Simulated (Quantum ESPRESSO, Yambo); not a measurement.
# CaS (Oldhamite): G0W0 with Yambo, start to end, part 3 of 3

Aim: the G0W0 gap of CaS (Oldhamite) on PBE, step by step.

Quantum ESPRESSO 7.5 and Yambo 5.3.0; PBE and many-body steps on it, plane waves. Known limits of the many-body steps: not at the basis limit; coarse k mesh.

So far. Step 3 (Bands along the symmetry lines): The gap is 2.353 eV, as in the run before at this level. Step 4 (Empty states on the mesh, 4×4×4 mesh, 112 bands): On this mesh the gap is 2.353 eV.

The database entry behind the starting cell differs from later determinations by our own check (0.1 to 0.3 % short, probably kX units), so it need not match the best structure at ambient conditions.

### Step 6. Screening and self-energy, 4×4×4 mesh, 112 bands, screening to 163.3 eV

Now the one-shot GW correction: screening in the RPA, then the self-energy of the levels asked for.

This step: G0W0 on PBE, plane waves, norm-conserving pseudopotentials.

Input file gw1.in:

```
HF_and_locXC
gw0
dyson
ppa
em1d
rim_cut
RandQpts= 1000000
RandGvec= 1 RL
EXXRLvcs= 56 Ry
VXCRLvcs= 224 Ry
Chimod= "HARTREE"
% BndsRnXp
 1 | 112 |
%
NGsBlkXp= 12 Ry
% LongDrXp
 1 | 1 | 1 |
%
% GbndRnge
 1 | 112 |
%
DysSolver= "n"
ExtendOut
PPAPntXp= 27.21138 eV
% QPkrange
 1 | 1 | 7 | 10 |
 7 | 7 | 7 | 10 |
%
```

Started as:

```sh
$ OMP_NUM_THREADS=1 mpirun -n 4 yambo -F gw1.in -J gw1 -C gw1 > gw1.log
```

Log:

```text
 Yambo, version 5.3.0

 [02] CORE Variables Setup
 =========================

  [... cell, symmetries and grids as in the set-up ...]

  [02.05] Energies & Occupations
  ==============================

  [X] === General ===
  [X] Electronic Temperature                        :  0.000000  0.000000 [eV K]
  [X] Bosonic    Temperature                        :  0.000000  0.000000 [eV K]
  [X] Finite Temperature mode                       : no
  [X] El. density                                   :  0.34814E+24 [cm-3]
  [X] Fermi Level                                   :  6.089354 [eV]

  [X] === Gaps and Widths ===
  [X] Conduction Band Min                           :  2.353334 [eV]
  [X] Valence Band Max                              :  0.000000 [eV]
  [X] Filled Bands                                  :   8
  [X] Empty Bands                                   :    9  112
  [X] Direct Gap                                    :  3.162367 [eV]
  [X] Direct Gap localized at k                     :   7
  [X] Indirect Gap                                  :  2.353334 [eV]
  [X] Indirect Gap between kpts                     :   1   7
  [X] Last valence band width                       :  1.553289 [eV]
  [X] 1st conduction band width                     :  2.871780 [eV]

 [03] Transferred momenta grid and indexing
 ==========================================

 IBZ Q-points                                      :   8
 BZ  Q-points                                      :   64

 K/Q-points units:
 rlu = crystal or reduced units; cc = cartesian coordinates; iku = interal k-units

 Q [1]          [rlu]:  0.000000  0.000000  0.000000
 Q [2]          [rlu]: -0.43180E-17 -0.43180E-17  0.25000
 Q [3]          [rlu]:  0.86360E-17  0.86360E-17 -0.50000
 Q [4]          [rlu]: -0.84681E-17  0.25000      0.25000
 Q [5]          [rlu]:  0.13178E-16  0.25000      0.50000
 Q [6]          [rlu]:  0.86360E-17  0.25000     -0.25000
 Q [7]          [rlu]:  0.16936E-16 -0.50000     -0.50000
 Q [8]          [rlu]:  0.250000 -0.500000 -0.250000

 [04] Coloumb potential Random Integration (RIM)
 ===============================================

  [04.01] RIM initialization
  ==========================

  * Diagonal components only detected *

  8 x (sBL volume)        :  0.099975 [a.u.]
  sBZ random points       :  1000000
  Points outside the sBZ  :   7996195
  RL volume               :  0.799802 [a.u.]
  Integrated volume       :  0.800182 [a.u.]

  [04.02] RIM integrals
  =====================

  Gamma point sphere radius             :  0.084188 [a.u.]
  Points outside the sphere             :   799659
  [Int_sBZ(q=0) 1/q^2]*(Vol_sBZ)^(-1/3) =:  7.764404
                                 should be <:  7.795600

  Summary of Coulomb integrals for non-metallic bands |Q|[au] RIM/Bare

  Q [1] 0.100000E-4 0.995998 * Q [2] 0.253206 1.064860
  Q [4] 0.292378 1.063731 * Q [6] 0.413484 1.026772
  Q [5] 0.484853 1.019350 * Q [3] 0.506413 1.017217
  Q [7] 0.584755 1.013507 * Q [8] 0.653776 1.010541

 [05] Dipoles
 ============

  [05.01] Setup: observables and procedures
  =========================================

 [06] Dynamic Dielectric Matrix (PPA)
 ====================================

 [WR./gw1//ndb.pp]---------------------------------------------------------------
  Brillouin Zone Q/K grids (IBZ/BZ)                :    8   64    8   64
  RL vectors                                       :  2733 [WF]
  Coulomb cutoff potential                         : none
  Electronic Temperature                           :  0.000000 [K]
  Bosonic    Temperature                           :  0.000000 [K]
  PPA    diel. fun.  energies                      : Perdew, Burke & Ernzerhof(X)+Perdew, Burke & Ernzerhof(C)
  wavefunctions                                    : Perdew, Burke & Ernzerhof(X)+Perdew, Burke & Ernzerhof(C)
  Global Gauge                                     : length
  X matrix size                                    :  259
  X band range                                     :    1  112
  X e/h energy range                               : -1.000000 -1.000000 [eV]
  X Time ordering                                  : R
  X Hxc Kernel                                     : HARTREE
  X Drude frequency                                :  0.000000  0.000000
  X poles                                          :  100.0000 [o/o]
  RL vectors in the sum                            :  2733
  [r,Vnl] included                                 : yes
  Field direction                                  :  0.577350E-5  0.577350E-5  0.577350E-5
  BZ energy Double Grid                            : no
  BZ energy DbGd points                            : 0
  BZ Q point size factor                           : -1.000000
  X Optical Averaged directions                    : none

 [07] Local Exchange-Correlation + Non-Local Fock
 ================================================

 [VXC] Plane waves :  17477
 [EXS] Plane waves :  2229

 QP @ state[ 1 ] K range:  1  1
 QP @ state[ 1 ] b range:   7  10
 QP @ state[ 2 ] K range:   7   7
 QP @ state[ 2 ] b range:   7  10

 [xc] Functional : Perdew, Burke & Ernzerhof(X)+Perdew, Burke & Ernzerhof(C)
 [xc] LIBXC used to calculate xc functional
  PP Number of Atomic Species                      :  2
  NLCC RL compoments                               :  17477
  PP Number of Atomic Species                      :  2
  NLCC RL compoments                               :  17477

 [xc] E_xc :  -7.463491 [Ha]
      E_xc :  -14.92698 [Ry]

  Local XC kind (lXC) : Perdew, Burke & Ernzerhof(X)+Perdew, Burke & Ernzerhof(C)
  Non-Local XC kind (nlXC) : Hartree-Fock

  Corrections @ K [1] :  [eV]
 <7|nlXC|7> = -16.09662 -0.87232E-17 <7|lXC|7> = -13.12456 -0.28323E-15
 <8|nlXC|8> = -16.09665  0.11631E-17 <8|lXC|8> = -13.12456  0.37763E-15
 <9|nlXC|9> = -6.218932 -0.76015E-18 <9|lXC|9> = -12.19887  0.18882E-15
 <10|nlXC|10> = -6.219184  0.36162E-18 <10|lXC|10> = -12.19887 -0.18882E-15

  Corrections @ K [7] :  [eV]
 <7|nlXC|7> = -15.98507  0.10814E-16 <7|lXC|7> = -12.64876  0.94408E-16
 <8|nlXC|8> = -15.98516  0.22377E-16 <8|lXC|8> = -12.64876  0.18882E-15
 <9|nlXC|9> = -5.457275 -0.65148E-18 <9|lXC|9> = -10.19978  0.18882E-15
 <10|nlXC|10> = -8.159716  0.65391E-18 <10|lXC|10> = -15.05940 -0.94408E-16

 [08] Dyson equation: Newton solver
 ==================================

  [08.01] G0W0 (W PPA)
  ====================

  [  GW  ] Bands range     :    1  112
  [GW/PPA] G damping       :  0.100000 [eV]

  QP @ state[ 1 ] K range:  1  1
  QP @ state[ 1 ] b range:   7  10
  QP @ state[ 2 ] K range:   7   7
  QP @ state[ 2 ] b range:   7  10

   Sc/G bands                                       :    1  112
   Sc/G damping                                     :  0.100000 ev
   Sc bands terminator                              : no
   Sx RL components                                 :  2229

   QP @ state[ 1 ] K range                          :  1  1
   QP @ state[ 1 ] b range                          :   7  10
   QP @ state[ 2 ] K range                          :   7   7
   QP @ state[ 2 ] b range                          :   7  10
   GF energies kind                                 : Perdew, Burke & Ernzerhof(X)+Perdew, Burke & Ernzerhof(C)
   GF WF`s kind                                     : Perdew, Burke & Ernzerhof(X)+Perdew, Burke & Ernzerhof(C)
   Xs energies kind                                 : Perdew, Burke & Ernzerhof(X)+Perdew, Burke & Ernzerhof(C)
   Xs WF`s kind                                     : Perdew, Burke & Ernzerhof(X)+Perdew, Burke & Ernzerhof(C)

 [11] Game Over & Game summary
```

Numbers from this step:

| Property | Result |
| --- | --- |
| G0W0 gap on the points computed | 4.235 eV |
| starting gap on the mesh | 2.353 eV |
| k of the valence top | 0, 0, 0 |
| k of the conduction bottom | 0, -0.5, -0.5 |
| least direct G0W0 gap on the computed points | 5.142 eV |
| Z at the valence top | 0.7895 |
| Z at the conduction bottom | 0.8251 |

The gap on the mesh goes from 2.35 eV to 4.23 eV, a correction of +1.88 eV.

Limits: finite bands, cutoff and mesh; coarse k mesh. v1 is the top filled band, c1 the lowest empty one. Levels before and after the correction, in eV, zero at the valence-band top of each column:

```csv
,conduction bottom,valence top
Kohn-Sham,2.35,0.00
G0W0,4.23,0.00
```

```csv
,level,energy (eV)
Kohn-Sham,Γ v2-v1,0.000
Kohn-Sham,Γ c1-c2,4.163
Kohn-Sham,(0 -0.5 -0.5) v2-v1,-0.809
Kohn-Sham,(0 -0.5 -0.5) c1,2.353
Kohn-Sham,(0 -0.5 -0.5) c2,5.600
G0W0,Γ v2-v1,0.000
G0W0,Γ c1-c2,6.569
G0W0,(0 -0.5 -0.5) v2-v1,-0.907
G0W0,(0 -0.5 -0.5) c1,4.235
G0W0,(0 -0.5 -0.5) c2,8.588
```

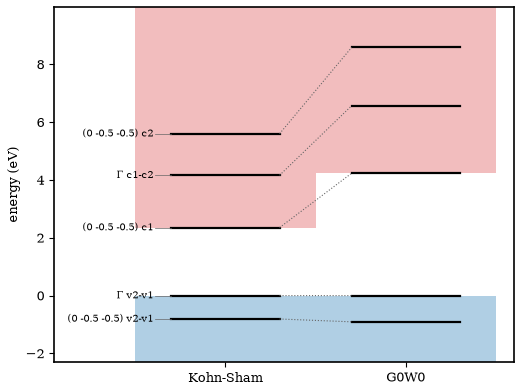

Levels before and after the correction. Shaded: valence and conduction bands.

### Step 7. Where the time went

Times are wall times on the hardware named with each run, good to a factor of about two.

```csv
step,time,memory (GiB)
ground state,3.4 s,0.21
bands along the symmetry lines,3.6 s,0.19
empty states on the mesh,4.6 s,0.27
```

### Step 8. Results

```yaml
pbe_gap: 2.35 eV, indirect
g0w0_gap_on_the_mesh: 4.23 eV
gw_settings: 4×4×4 mesh, 112 bands, screening to 163.3 eV, Godby-Needs plasmon pole
known_limits: not at the basis limit; coarse k mesh
```

G0W0 moves the gap on the mesh from 2.35 eV to 4.23 eV (+1.88 eV), with Z of 0.79 and 0.83 at the edges. Only 2 of the mesh's irreducible points were corrected, so a valley elsewhere could overtake. The dearest step here is «screening and self-energy». Bands and cutoff are finite, so the gap is not at the basis limit. The miss can reach some tenths of an eV and take either sign; the mesh is an error of its own. In the G0W0 run levels were corrected at 2 k points alone, so a gap called «on the mesh» is the least over those, and an edge elsewhere would be missed. The 4×4×4 mesh is coarse for this cell, which bears on the long-range parts of exchange and screening.

[Paths, hosts, dates, memory and timing lines, banners, echoed tables and standing remarks are left out of the program output.]

[Logs are printed without paths, hosts, clocks, repeated set-up lines and the standing remarks that a program may print on its own settings, such as how far it seeks lower states.]

[Runs of the session that timed out or met a known fault of the program may be left out.]

[Hosts, paths, dates, database ids (printed as entryN), source tags and the programs' standing remarks are cut or masked in the printed files.]
